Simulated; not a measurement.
# Charge state −1 of H_i (bond centre, by O) in Al2O3 (R-3c), part 2 of 2

Wanted: the geometry of H_i (bond centre, by O) at charge −1 in Al2O3 (R-3c), and the states that it brings. We take a cell of 80 host atoms with 1 H put in.

Plane-wave PAW DFT, PBEsol; relaxation and single points of a defect supercell at fixed charge in a uniform background.

So far: The structure; Relaxing the atoms, PBEsol.

### Step 2. Relaxing the atoms, PBEsol (continued)

Level of this step: plane-wave PAW DFT, PBEsol; relaxation of all atoms of a defect supercell at fixed charge in a uniform background.

Relaxation path:

```csv
step,energy less that of the first step (eV),largest force component (eV/Å)
1,0.0000,30.1323
2,-5.8630,16.0517
3,-10.2420,5.4580
4,-11.8288,4.4918
5,-12.9224,3.6755
6,-13.6408,2.3288
7,-14.0888,0.9563
8,-14.4102,0.6757
9,-14.6689,0.6924
10,-14.9611,0.7879
11,-15.3570,0.8717
12,-15.5840,0.1629
13,-15.5894,0.0136
14,-15.5894,0.0137
```

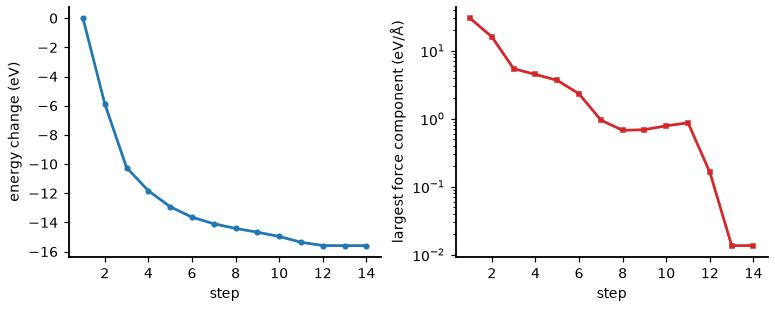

Energy and largest force along the relaxation.

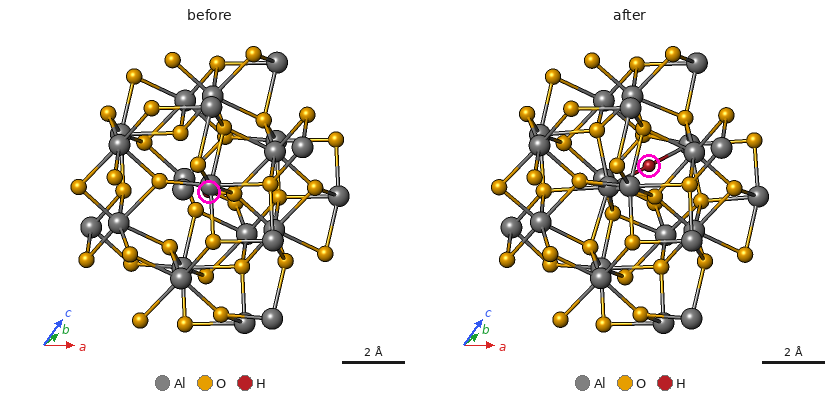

Before and after: the atoms that start within 5 Å of the centre. H81, which moves most, is ringed if it is among them. H lies hidden behind other atoms in this view.

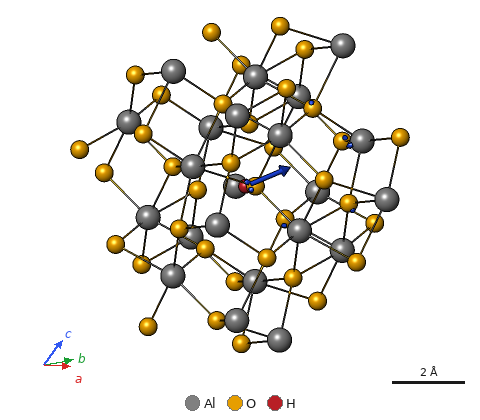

Displacements in the relaxation from the typed sites near the centre, scaled, the mean shift taken out; the longest in the cell stands for 1.70 Å.

The atoms that moved most (Å, from the sites as typed, ahead of the random displacement, the mean shift of all atoms taken out):

```csv
atom,dx,dy,dz,length
H81,-0.818,0.056,1.486,1.697
Al73,0.010,-0.001,-0.270,0.271
Al2,0.010,-0.001,0.233,0.234
O49,0.155,0.009,-0.072,0.172
O20,-0.054,-0.131,-0.072,0.159
O26,-0.071,0.120,-0.072,0.157
O57,0.091,-0.121,0.035,0.156
O65,0.074,0.130,0.035,0.154
```

The largest force component ends at 0.0137 eV/Å, within the tolerance of 0.02 eV/Å. The energy fell by 15.59 eV, counted from the randomly displaced start.

Neighbours of H81 at the end:

```csv
atom,distance (Å)
Al73,1.673
Al2,1.673
O65,2.134
O26,2.134
O49,2.134
O57,2.134
O20,2.134
O38,2.134
```

### Step 3. Single point

Defect states can disperse in a cell of this size, so the energy is taken again at a 2×2×2 shifted mesh, on the relaxed structure. This run also reports how far each state near the gap is spread.

The sampling is now a 2×2×2 shifted mesh.

Contents of qm1.point/input.yaml:

```yaml
crystal:
  checkpoint: "../qm1.relax.run"
  host: checkpoint
total_charge: -1
basis:
  ecutwfc: 420
  xc_grid: 2
hamiltonian:
  xc: pbesol
kpoints:
  mp_grid: { grid: [2, 2, 2], shift: [0.5, 0.5, 0.5] }
scf:
  occupations: { method: fermi_dirac, width: 0.01 }
  max_iter: 80
output:
  forces: true
  eigenvalues: true
  charged_corrections:
    epsilon: [3.3, 3.3, 3.26]
    static_epsilon: [9.72, 9.72, 11.81]
    defect_position: [0.525524, 0.35206, 0.448988]
  eigenstates: { localisation: true }
  populations: true
  band_densities: [{ bands: [v1, v1] }, { bands: [c1, c1] }]
  write_density: true
  write_potential: true
  volumetric_format: npy
checkpoint:
  read: "../qm1.relax.run"
  write: "../qm1.point.run"
  compress: false
  write_wavefunctions: false
  write_every: 100000
```

The run is started by

```sh
$ dft run input.yaml --threads 8 --pin off --max-ram 22609MiB --backend cpu --events-out ev --progress --plain --runs-dir out
```

Numbers of over 12 decimals in the logs are rounded to 6 here.

The program printed:

```text
[...]
crystal.checkpoint: the structure is that of <dir>, a `relax` run, at its step 14: its result, under pbesol at a charge of -1 e; 81 atoms read, 0 with a starting moment; crystal.structure_sha256 for this input is
[...]
Crystal: 81 atoms, lattice volume = 684.980 Å³
Basis set: ecut = 420 eV, 13367 PW (Γ), exchange–correlation on 144×144×144 points (8 copies of the dense FFT grid, shifted against one another)
Bands: 274, of which v1, the nominal top of the filled ones, is band 193 counted from 1 (192 counted from 0)
Symmetry: 1 space group operations
[...]
k-points: 4 of 8 (time reversal used)
[...]
SCF iter   6: F=-43831.832051 eV  HF=-43831.832051 eV  |F-HF|=5.18e-9  |Δ(HF+E_count)|=   2.00e-7  Δρ=1.66e-6  dr2=1.32e-8  ethr=2.59e-11  ⟨swp⟩=10.5  Hψ=7618  notcnv=0
SCF 1 converged in 6 iterations: F = -43831.832051 eV  dr2 = 1.32e-8
[...]
SCF converged after 6 iterations
Free energy (F): -43831.832051 eV
[...]
Internal energy: -43831.832051 eV  (E = F + TS)
E sigma→0 (E₀):  -43831.832051 eV
Fermi energy:    12.247641 eV
[...]
--- Forces (eV/Å), atoms counted from 1 ---
  atom   1  Al     0.00096562    -0.00069893     0.01069551
  atom   2  Al     0.00361547    -0.00078233     0.07179256
  [... 15 atoms left out ...]
  atom  18  O     -0.00743870     0.01046093    -0.00091592
  [... 1 atom left out ...]
  atom  20  O     -0.02408339    -0.01285757    -0.02472023
  [... 5 atoms left out ...]
  atom  26  O      0.00474903     0.02824304    -0.02717010
  [... 14 atoms left out ...]
  atom  41  Al    -0.01189514    -0.01013616     0.00143283
  [... 5 atoms left out ...]
  atom  47  O     -0.00598499    -0.01063348    -0.00078340
  [... 1 atom left out ...]
  atom  49  O      0.01921478    -0.01599663    -0.02668904
  [... 3 atoms left out ...]
  atom  53  Al    -0.00670269     0.01198495     0.02533667
  atom  54  Al    -0.00904416     0.01091396    -0.00448419
  [... 26 atoms left out ...]
  atom  81  H     -0.00028188    -0.00068198    -0.00027905
  max |Σ_I F_I| component: 8.23e-6 eV/Å
[...]
F Makov-Payne    = n/a  (the rows are of the electrons' constant alone; dft place-levels tells what screens the charge)
[...]
--- Band table (eV) ---
[...]
[... further k-points left out ...]
--- Löwdin populations: 81 sites ---
  site symbol       q [e]
     0     Al      1.7534
     1     Al      1.8007
  [... 15 atoms left out ...]
    17      O      6.7843
  [... 1 atom left out ...]
    19      O      6.7861
  [... 5 atoms left out ...]
    25      O      6.7861
  [... 14 atoms left out ...]
    40     Al      1.7399
  [... 5 atoms left out ...]
    46      O      6.7842
  [... 1 atom left out ...]
    48      O      6.7861
  [... 3 atoms left out ...]
    52     Al      1.7449
    53     Al      1.7399
  [... 26 atoms left out ...]
    80      H      1.3146
  spilling = 0.008195 (of n_electrons = 386.000000)
--- Band densities, each state counted as filled ---
  window                                       electrons  max residual (eV)  cut levels
  bands: [v1, v1]                               2.000000             3.4e-9           0
  bands: [c1, c1]                               2.000000             6.6e-5           0
```

Wall time 36 s (8 threads of Arm Neoverse V2, shared host); peak memory 3.7 GiB; 4.6 min of CPU time.

Reading the cycles: dr2 is the Hartree energy of the density residual (eV), the measure of convergence; HF is the Harris–Foulkes estimate of the energy, which meets the free energy F at convergence.

Under PBEsol at a 2×2×2 shifted mesh the largest force component on this structure is 0.07 eV/Å.

States next to the filling edge at the first k-point, on the run's own zero (eigenstates.tsv). The participation number counts the atoms that a state is spread over, of 81; bands count from 0.

```csv
spin,band,energy (eV),occupation,participation,largest share on,share
both,187,7.370,2.00,43.6,O60,0.05
both,188,7.370,2.00,44.2,O47,0.05
both,189,7.373,2.00,31.2,O36,0.06
both,190,7.543,2.00,47.9,O25,0.04
both,191,7.543,2.00,47.8,O69,0.04
both,192,10.408,2.00,4.0,H81,0.47
both,193,14.010,0.00,79.4,O6,0.01
both,194,15.398,0.00,75.4,Al2,0.03
both,195,16.183,0.00,37.4,Al2,0.08
both,196,16.474,0.00,49.9,O20,0.04
both,197,16.475,0.00,49.9,O49,0.05
```

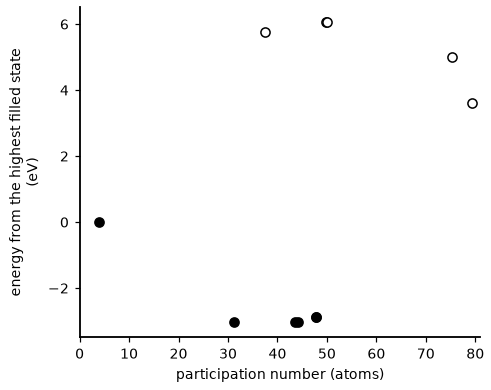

States next to the filling edge at the first k-point: energy against spread. Filled marks are occupied, open marks empty.

Under PBEsol at the first k-point of a 2×2×2 shifted mesh, the highest filled state is spread over 4 of 81 atoms, and the lowest empty one, 3.60 eV above it, is spread over 79 of 81 atoms.

Valence electrons by atom (Löwdin), nearest atoms first, with the excess over far atoms of the same element, which can also hold differences between inequivalent host sites (the log counts sites from 0):

```csv
atom,distance from the centre (Å),electrons,excess
Al2,0.84,1.801,0.057
O49,1.04,6.786,0.002
H81,1.70,1.315,-
O18,2.12,6.784,0.001
O47,2.18,6.784,0.001
Al53,2.26,1.745,0.001
O20,2.35,6.786,0.002
O26,2.36,6.786,0.002
```

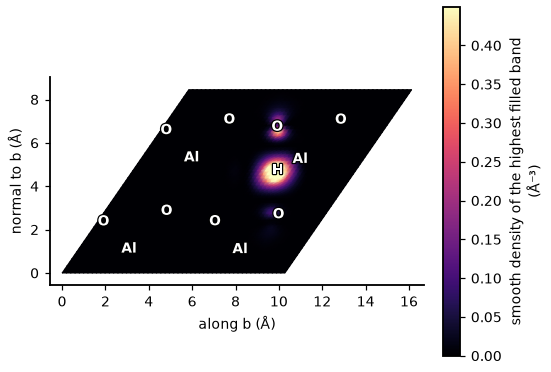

Smooth density of the highest filled band in the bc plane at fractional x = 0.526, through the centre, with atoms of O and Al and H within 0.45 Å of it.

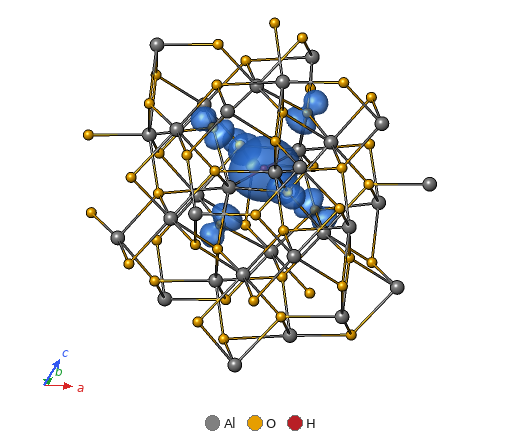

Surface of smooth density of the highest filled band = 0.051 Å⁻³, which holds about 70 % of the integral of its size. Atoms within 5.5 Å of the centre are drawn.

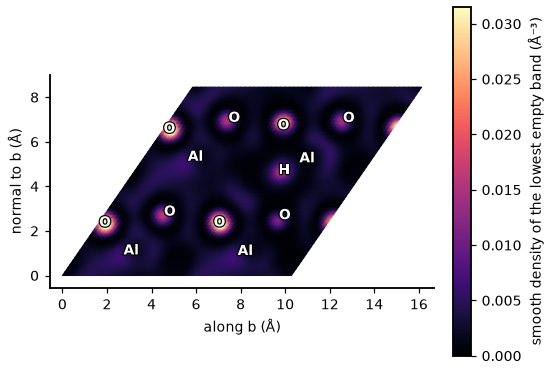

Smooth density of the lowest empty band in the bc plane at fractional x = 0.526, through the centre, with atoms of O and Al and H within 0.45 Å of it.

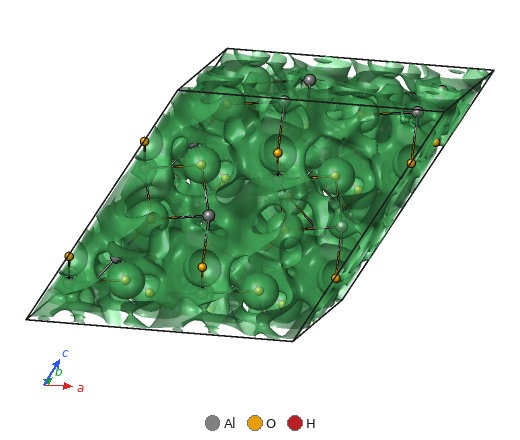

Surface of smooth density of the lowest empty band = 0.0027 Å⁻³, which holds about 70 % of the integral of its size.

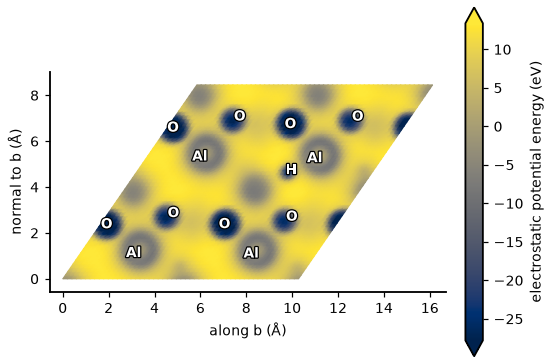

Electrostatic potential energy in the bc plane at fractional x = 0.526, through the centre, with atoms of O and Al and H within 0.45 Å of it. With pseudopotentials it is smooth inside the atoms' cores, unlike the true potential.

### Step 4. Another attempt

The same state is set up once more, with less care.

Contents of qm1.try0/input.yaml:

```yaml
crystal:
  lattice:
    - [4.77386743, 2.75619364, 8.67653806]
    - [-4.77386743, 2.75619364, 8.67653806]
    - [0.0, -5.51238729, 8.67653806]
  atoms:
    - { symbol: Al, position: [0.32754848, 0.32594171, 0.32716215] }
    - { symbol: Al, position: [0.43570667, 0.43410548, 0.43530388] }
[... 13 atom lines left out ...]
    - { symbol: O, position: [0.47236635, 0.122611, 0.77736082] }
[... 1 atom line left out ...]
    - { symbol: O, position: [0.37517697, 0.22136687, 0.52988234] }
[... 1 atom line left out ...]
    - { symbol: O, position: [0.26126379, 0.46719841, 0.63829753] }
[... 4 atom lines left out ...]
    - { symbol: O, position: [0.22298072, 0.52865348, 0.37479767] }
    - { symbol: O, position: [0.46878136, 0.63710753, 0.26087557] }
[... 14 atom lines left out ...]
    - { symbol: Al, position: [0.82772482, 0.32206615, 0.32176714] }
[... 5 atom lines left out ...]
    - { symbol: O, position: [0.53027826, 0.37355779, 0.22259932] }
[... 1 atom line left out ...]
    - { symbol: O, position: [0.63873474, 0.25962708, 0.46839738] }
[... 3 atom lines left out ...]
    - { symbol: Al, position: [0.57432822, 0.07069337, 0.57215227] }
    - { symbol: Al, position: [0.67780268, 0.17066741, 0.67592005] }
[... 26 atom lines left out ...]
    - { symbol: H, position: [0.50002754, 0.49836948, 0.49958808] }
  host:
    repeats: [2, 2, 2]
    atoms:
      - { symbol: Al, position: [0.64792089, 0.64792089, 0.64792089] }
      - { symbol: Al, position: [0.85207911, 0.85207911, 0.85207911] }
      # ... 8 more atoms of the perfect host
total_charge: -1
basis:
  ecutwfc: 420
  xc_grid: 2
hamiltonian:
  xc: pbesol
  hubbard: { sites: [{ species: H, l: f, u_eff: 30.0 }] }
kpoints:
  mp_grid: { grid: [1, 1, 1], shift: [0.25, 0.25, 0.25] }
scf:
  occupations: { method: fixed }
  max_iter: 50
output:
  forces: true
  eigenvalues: true
  charged_corrections:
    epsilon: [3.3, 3.3, 3.26]
    static_epsilon: [9.72, 9.72, 11.81]
    defect_position: [0.525524, 0.35206, 0.448988]
```

The program printed:

```text
Error: inconsistent input (hamiltonian.hubbard.sites[].l, hamiltonian.hubbard.sites[].shell): the file of H doesn't list 4f, and it can't be added: PBE doesn't bind the shell 4f of the free atom, whose level lies at +1.14 eV. [...]
```

Wall time 0.08 s (8 threads); peak memory 0.077 GiB.

The input was rejected at the start.

The program's message: “Error: inconsistent input (hamiltonian.hubbard.sites[].l, hamiltonian.hubbard.sites[].shell): the file of H doesn't list 4f, and it can't be added: PBE doesn't bind the shell 4f of the free atom, whos …”

The fault put into the input: a U on a shell that isn't there.

What was changed: hamiltonian.hubbard = {"sites": [{"species": "H", "l": "f", "u_eff": 30.0}]}.

From the caveats of place-levels on the PBEsol run of this state at a 2×2×2 shifted mesh, each cut to its opening words:

- charge −1: the far atoms show a dipole or second moment of the defect's charge, for which the correction takes or leaves out 0.126 eV: further moments aren't read, and [...]
- charge −1: its displacements don't fall off away from the defect: farther atoms stand 0.024 Å off the host's places

### Step 5. What came out

- charge: −1
- total moment: none, the run has no spin polarisation
- energy gained in the first finished relaxation of this state as set up: 15.59 eV, from the start as set up
- largest displacement from the places given at the start: 1.70 Å
- neighbours of H81: Al 1.67, Al 1.67, O 2.13, O 2.13, O 2.13, O 2.13, O 2.13, O 2.13 Å
- correction by place-levels, image charge and alignment (PBEsol): 0.13 eV
- highest filled state at the first k-point: spread over 4 of 81 atoms
- lowest empty state at the first k-point: 3.60 eV above it, spread over 79 of 81 atoms

In words: At charge −1 the cell relaxes by 15.59 eV from its start (a figure that depends in part on that start) in its first finished relaxation; after the last one (PBEsol) atoms stand up to 1.70 Å from the places given at the start; at the first k-point the highest filled state is spread over 4 of 81 atoms and the lowest empty one lies 3.60 eV above it. place-levels (PBEsol) holds charge −1 at 0 μB, and puts (0/−1) at 3.76 eV (no change of the lowest state) above the valence top, with a gap of 6.03 eV. The energy fell by 15.589 eV from the randomly displaced start; against the sites as typed, H81 ends farthest off, by 1.70 Å, once the mean shift is taken out. H81 ends 1.70 Å from where it was put, so the defect's name tells the start alone. Against a neutral run at the same places, place-levels reads the difference in charge as narrow (0.95 Å where it is widest against the cell, wide from 1.36 Å); the carrier so read can be that of either run. What this leaves open: PBEsol makes the gap too small and tends to spread out bound carriers.

[Logs are printed without paths, hosts, clocks, repeated set-up lines and the standing remarks that a program may print on its own settings, such as how far it seeks lower states.]

[Hosts, paths, dates, database ids (printed as entryN), source tags and the programs' standing remarks are cut or masked in the printed files.]

[A defect's name tells the site on which it was built; relaxed atoms can leave that site.]

[For some hosts the program warned that the k-mesh of the response run may be too coarse for force constants and the static dielectric constant; such warnings are not shown here.]
